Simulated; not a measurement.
System: TiH₃, space group P-6m2 (No. 187), 4 atoms in the cell.

```
Ti H
1.0
     2.94545    0.00000    0.00000
    -1.47273    2.55084    0.00000
     0.00000    0.00000    3.87155
Ti H
1 3
Cartesian
  1.4727 0.8503 1.9358
  1.4727 0.8503 0.0000
  0.0000 1.7006 2.8812
  0.0000 1.7006 0.9904
```

Computed with an electronic-structure code: DFT PBE, scalar-relativistic, plane waves, PAW, no spin polarisation, 18×18×12 k mesh.

What will the band structure and density of states look like? The path is Γ–M–K–Γ–A–L–H–A|L–M|H–K.

A metal: 2 bands cross the Fermi level along this path. The density of states at the Fermi level isn't well fixed here: it changes fast, and within 0.3 eV it runs from 1.2 to 4.3 per eV and cell. The tallest peak in the window is at −0.1 eV; by projected weight it is Ti almost alone.

The structure is an invented one, so it need not be a known or stable phase.

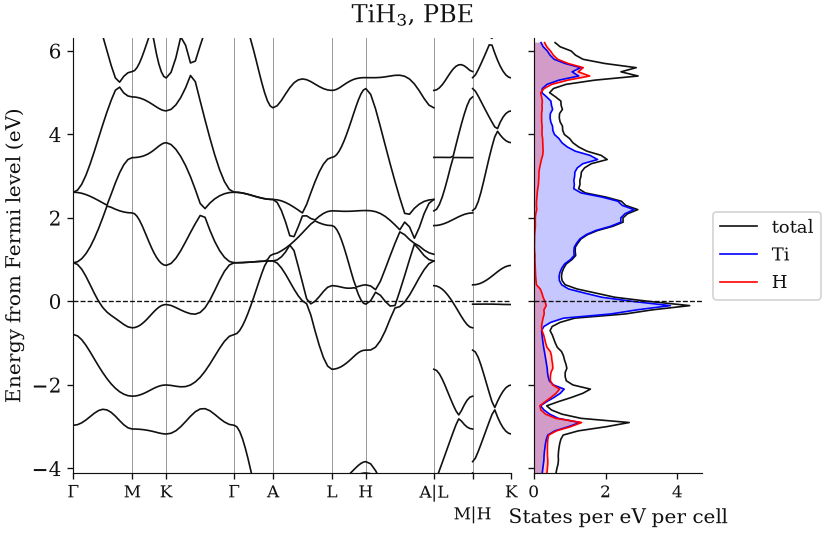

Band structure and density of states. Energies are counted from the Fermi level. The partial curves are projected on Löwdin-orthogonalised atomic shells.

Run time: the PBE single point behind this (4 atoms in its input) took 43 s (wall time) on one thread of Intel Xeon Platinum 8488C (Sapphire Rapids), with a peak memory of 0.54 GiB. The host was shared with other jobs. The program was a development build.
